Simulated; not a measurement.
**Single-point calculation, with input and output: C2H4BN**

- system: C2H4BN
- method: RHF-CCSD(T), frozen core/def2-TZVPP

The geometry comes from this level: PBE0-D4/def2-TZVP.

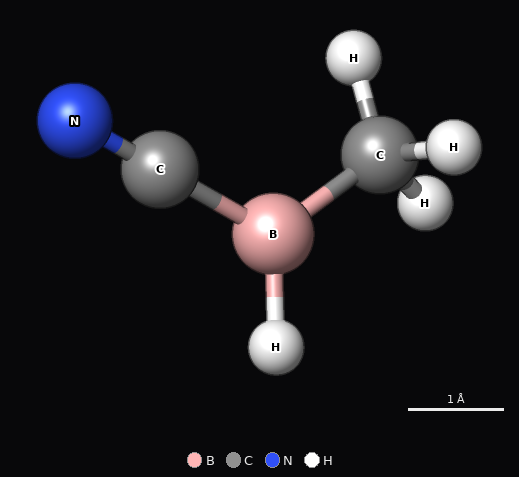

The structure as given in the input (ball-and-stick view, seen at a tilt).

The input:
```yaml
crystal:
  periodic: [false, false, false]
  atoms:
    - {symbol: B, position_ang: [0.210665, 0.276682, -0.566859]}
    - {symbol: C, position_ang: [1.640490, -0.214971, -0.302669]}
    - {symbol: N, position_ang: [2.713576, -0.588259, -0.104227]}
    - {symbol: C, position_ang: [-0.943203, -0.072278, 0.398965]}
    - {symbol: H, position_ang: [0.057562, 0.978178, -1.520062]}
    - {symbol: H, position_ang: [-1.009162, 0.792779, 1.080630]}
    - {symbol: H, position_ang: [-0.776560, -0.950007, 1.023548]}
    - {symbol: H, position_ang: [-1.914915, -0.128044, -0.094837]}
basis:
  gaussian: {orbitals: def2-TZVPP}
correlation: {method: ccsd_t}
```

Launched with:
```bash
dft run in.yaml --threads 2 --pin off --events-out ev --progress --plain --max-ram 4352MiB
```

What the program printed:
```
Functional definition: HF
  name "HF"
  cite "Fock, Z. Phys. 61, 126 (1930) doi:10.1007/BF01340294"
  parent pbe
  exchange = exact_x
  correlation = 0
1071 factors; integrals over basis functions are off by at most 1.2e-3 eV
mean field evaluation 1: about -4276.0992 eV, gradient 3.4e1 eV
mean field evaluation 2: about -4276.1071 eV, gradient 3.4e1 eV
mean field evaluation 4: about -4279.0716 eV, gradient 5.9e0 eV
mean field evaluation 8: about -4279.1719 eV, gradient 3.2e-1 eV
mean field evaluation 16: about -4279.0639 eV, gradient 5.9e0 eV
mean field -4279.17292313 eV, -157.2567043976 hartree, gradient 1.6e-6 eV, S^2 0.000000; 0 other end points of the search recorded, 0 dependent functions left out
4 core orbitals not correlated: weight in the atoms' cores, before any rotation towards them, 1.000 or more for the frozen orbitals, at most 0.000 for the correlated occupied ones
reference -4279.17292313 eV, -157.2567043976 hartree; 10, 10 occupied and 166, 166 virtual orbitals, 1071 factors
second order -16.48783568 eV of doubles, -0.00000000 eV of singles
cycle   1  -16.57595123 eV  change   -8.8e-2 eV  update   1.0e-1
cycle   2  -17.07762133 eV  change   -5.0e-1 eV  update   3.1e-2
cycle   3  -17.18323979 eV  change   -1.1e-1 eV  update   1.4e-2
cycle   4  -17.18029018 eV  change    2.9e-3 eV  update   3.6e-3
cycle   5  -17.18213398 eV  change   -1.8e-3 eV  update   1.6e-3
cycle   6  -17.18239621 eV  change   -2.6e-4 eV  update   4.3e-4
cycle   7  -17.18236198 eV  change    3.4e-5 eV  update   1.4e-4
cycle   8  -17.18240839 eV  change   -4.6e-5 eV  update   6.1e-5
cycle   9  -17.18239646 eV  change    1.2e-5 eV  update   2.6e-5
cycle  10  -17.18237697 eV  change    1.9e-5 eV  update   9.0e-6
```

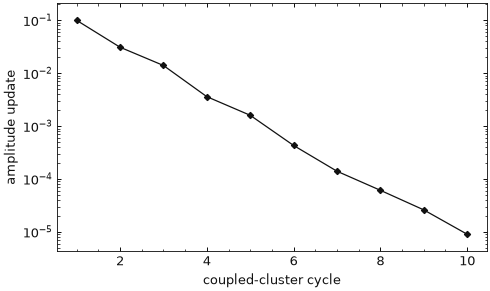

Convergence of the coupled-cluster equations: amplitude update against the coupled-cluster cycle. The residual falls at every step.

```
perturbative correction -0.79358208 eV, -0.0291636034 hartree
Total energy: -4297.14888218 eV, -157.9173087079 hartree
```

Results in brief:

- outcome: converged
- total energy: −4297.1489 eV
- mean-field energy: −4279.1729 eV
- CCSD correlation: −17.1824 eV
- (T) correction: −0.7936 eV
- T1 diagnostic: 0.013
- SCF solution under orbital rotations: stable
- hardware: 2 threads of Intel Xeon @ 2.50GHz, 11 GiB of memory available, shared host
- wall time: 26 s (CPU time 51 s)
- peak memory: 1.8 GiB
